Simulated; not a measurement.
Frequency calculation, with input and output: C2H6AlF

C2H6AlF, computed with RKS PBE0-D4/def2-TZVP.

The geometry comes from this level: PBE0-D4/def2-TZVP. Figures and captions count atoms from 1; the log counts them from 0 in places.

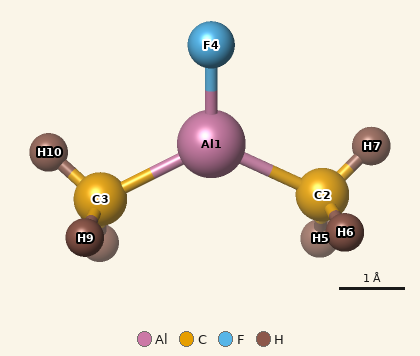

Fig. 1: The structure (ball-and-stick view, seen at a tilt; atoms are numbered from 1 in the order of the input). Sticks mark near contacts. Bond lengths as drawn: Al–C 1.94 Å, Al–F 1.66 Å and C–H 1.09 to 1.10 Å.

## Results in brief

```csv
quantity,value
outcome,converged
total energy,−11482.2609 eV
mean-field energy,−11482.1395 eV
dispersion energy,−0.1214 eV
largest force (length of the vector),0.003 eV/Å
dipole moment,1.89 D
hardware,"8 threads of Arm Neoverse V2, 23 GiB of memory available, shared host"
wall time,35 s (CPU time 4 min)
peak memory,0.58 GiB
```

## Input
```yaml
crystal:
  periodic: [false, false, false]
  atoms:
    - {symbol: Al, position_ang: [-0.213034, -0.377021, 0.265429]}
    - {symbol: C, position_ang: [1.493181, 0.016360, 1.106548]}
    - {symbol: C, position_ang: [-0.499110, -0.772044, -1.614870]}
    - {symbol: F, position_ang: [-1.545883, -0.414449, 1.252123]}
    - {symbol: H, position_ang: [2.162652, 0.564935, 0.438136]}
    - {symbol: H, position_ang: [2.008358, -0.912473, 1.376209]}
    - {symbol: H, position_ang: [1.372741, 0.594274, 2.026005]}
    - {symbol: H, position_ang: [0.187662, -0.216267, -2.259356]}
    - {symbol: H, position_ang: [-0.325064, -1.835907, -1.811737]}
    - {symbol: H, position_ang: [-1.522340, -0.551596, -1.928379]}
basis:
  gaussian: {orbitals: def2-TZVP}
hamiltonian: {xc: pbe0, dispersion: d4}
phonons: {temperatures: {t_min: 298.15, t_max: 900, t_step: 200}}
```

Run as:
```bash
dft run in.yaml --threads 8 --pin off --events-out ev --progress --plain --max-ram 19148MiB
```

## What the program printed
```
Functional definition: PBE0
  name "PBE0"
  cite "Adamo & Barone, J. Chem. Phys. 110, 6158 (1999) doi:10.1063/1.478522"
  cite "Perdew, Burke & Ernzerhof, Phys. Rev. Lett. 77, 3865 (1996) doi:10.1103/PhysRevLett.77.3865"
  parent pbe
  parameter a = 0.25
  parameter kappa = 0.804
  parameter beta = 0.06672455060314922
  exchange = (1 - a)*pbe_x(kappa = kappa, mu = beta*pi^2/3) + a*exact_x
  correlation = pbe_c(beta = beta)
1059 factors; their error is unknown
mean field evaluation 1: about -11469.9817 eV, gradient 7.7e1 eV
mean field evaluation 2: about -11465.1993 eV, gradient 8.9e1 eV
mean field evaluation 4: about -11482.0915 eV, gradient 4.3e0 eV
mean field evaluation 8: about -11482.1242 eV, gradient 6.4e-2 eV
mean field evaluation 16: about -11482.1394 eV, gradient 5.0e-5 eV
mean field -11482.13944594 eV, -421.9608417648 hartree, gradient 5.0e-5 eV, S^2 0.000000; 0 other end points of the search recorded, 0 dependent functions left out
the calculation of the forces begins
reference -11482.13947864 eV, -421.9608429662 hartree; 20, 20 occupied and 146, 146 virtual orbitals, 1059 factors
these checks for a lower state are left out or cut short: stability, starts, cluster_reference, orbital_swaps, neighbouring_geometries, increment
1059 factors; their error is unknown
mean field -11482.13934139 eV, -421.9608379223 hartree, gradient 2.3e-6 eV, S^2 0.000000; 0 other end points of the search recorded, 0 dependent functions left out
[... from here on the field's lines of each further geometry are left out, up to the last ...]
the calculation of the forces begins
reference -11482.13945870 eV, -421.9608422336 hartree; 20, 20 occupied and 146, 146 virtual orbitals, 1059 factors
these checks for a lower state are left out or cut short: stability, starts, cluster_reference, orbital_swaps, neighbouring_geometries, increment
1059 factors; their error is unknown
mean field evaluation 384: about -11482.1394 eV, gradient 1.2e-6 eV
mean field -11482.13943045 eV, -421.9608411953 hartree, gradient 1.2e-6 eV, S^2 0.000000; 0 other end points of the search recorded, 0 dependent functions left out
the calculation of the forces begins
reference -11482.13946314 eV, -421.9608423968 hartree; 20, 20 occupied and 146, 146 virtual orbitals, 1059 factors
WARN: phonons: modes at or below zero, which the zero-point energy, F, S and C_V leave out: 2, the lowest at -29.98 cm⁻¹. A minimum has none, and a first-order saddle one
Total energy: -11482.26091637 eV, -421.9653057208 hartree
Atom 0 at    -0.213034    -0.377021     0.265429 Å, force    -0.001695     0.001599     0.000998 eV/Å
Atom 1 at     1.493181     0.016360     1.106548 Å, force     0.003158    -0.000761     0.000303 eV/Å
Atom 2 at    -0.499110    -0.772044    -1.614870 Å, force     0.000913    -0.001577    -0.002723 eV/Å
Atom 3 at    -1.545883    -0.414449     1.252123 Å, force    -0.000432    -0.000944     0.000401 eV/Å
Atom 4 at     2.162652     0.564935     0.438136 Å, force    -0.000265     0.000771     0.000426 eV/Å
Atom 5 at     2.008358    -0.912473     1.376209 Å, force    -0.000585     0.000459     0.001271 eV/Å
Atom 6 at     1.372741     0.594274     2.026005 Å, force    -0.000183    -0.000457    -0.001433 eV/Å
Atom 7 at     0.187662    -0.216267    -2.259356 Å, force    -0.000663     0.000638    -0.000050 eV/Å
Atom 8 at    -0.325064    -1.835907    -1.811737 Å, force    -0.001459     0.000128     0.000247 eV/Å
Atom 9 at    -1.522340    -0.551596    -1.928379 Å, force     0.001212     0.000142     0.000561 eV/Å
Dipole moment:     0.317082     0.007447    -0.234354 e Å
Vibrations: -29.98 -11.33 163.84 202.95 216.03 552.69 569.76 626.44 695.35 707.94 730.37 852.96 1221.53 1221.70 1436.20 1437.92 1442.99 1447.80 3037.53 3039.24 3111.25 3111.99 3135.33 3135.64 cm⁻¹, zero-point energy 1.989788 eV
```

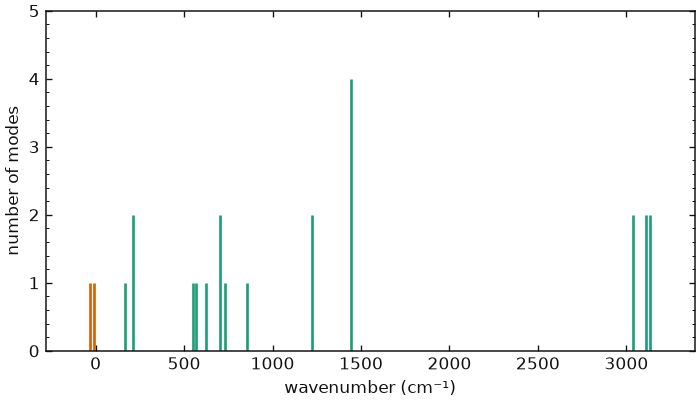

Fig. 2: Harmonic vibrational wavenumbers from the force constants; neighbouring modes closer than 14 cm⁻¹ are counted in one stick, and imaginary ones are drawn at negative wavenumbers. 24 modes from 30i to 3136 cm⁻¹, 2 imaginary beyond 8i (30i, 11i cm⁻¹): not a minimum.
